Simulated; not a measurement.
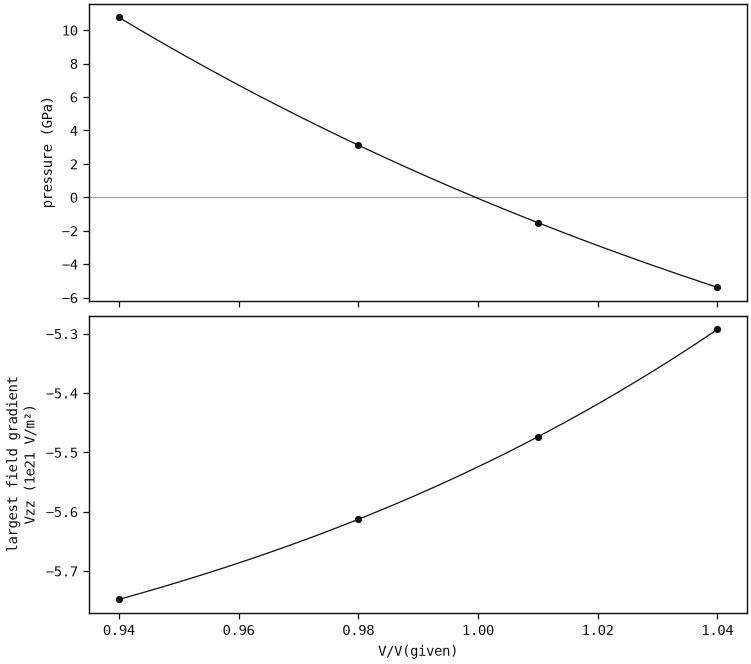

Plotted: pressure and largest field gradient Vzz against V/V(given) for SbPt, space group P6_3/mmc (No. 194).

Starting cell:
```cif
data_structure
_symmetry_space_group_name_H-M 'P 1'
_symmetry_Int_Tables_number 1
_cell_length_a 4.1300
_cell_length_b 4.1300
_cell_length_c 5.4720
_cell_angle_alpha 90.000
_cell_angle_beta 90.000
_cell_angle_gamma 120.000
_cell_volume 80.83
loop_
_atom_site_label
_atom_site_type_symbol
_atom_site_fract_x
_atom_site_fract_y
_atom_site_fract_z
_atom_site_occupancy
Sb1 Sb 0.33333 0.66667 0.25000 1
Sb2 Sb 0.66667 0.33333 0.75000 1
Pt1 Pt 0.00000 0.00000 0.00000 1
Pt2 Pt 0.00000 0.00000 0.50000 1
```

How it was computed, with an electronic-structure code: periodic Kohn-Sham DFT of a crystal at fixed atoms, scaled to the stated factor times the given cell; pressure positive in compression. Level: LDA.

method all-electron PAW; relativity scalar; k mesh 11×11×8; occupations Fermi–Dirac; smearing width 0.08 eV; nucleus Gaussian.

V(given) is 20.21 Å³/atom.

Question: Read off the course of the pressure.

Answer: It falls from 10.8 GPa at V/V(given) 0.94 to −5.4 GPa at 1.04, and changes sign near 1.00.

Question: How does the largest field gradient Vzz vary with V/V(given)?

Answer: It rises from −5.748 1e21 V/m² at V/V(given) 0.94 to −5.293 1e21 V/m² at 1.04.

Caveats: field gradient without spin-orbit coupling on heavy atoms; no gap: field gradients move with the k mesh; no spin-orbit coupling on heavy atoms; shape and atomic fractions are frozen while scaling, which makes layered, chain and framework solids too stiff.

Run times: 4 timed runs behind this (inputs of 4 atoms) needed 31 to 92 s of wall time each, on one thread of Arm Neoverse V1. Launch command: `dft run input.yaml --threads 1 --pin off --max-ram 4096MiB --backend cpu --events-out ev --progress --plain --runs-dir out`. The hosts were shared, so the times are rough. The program was a development build.
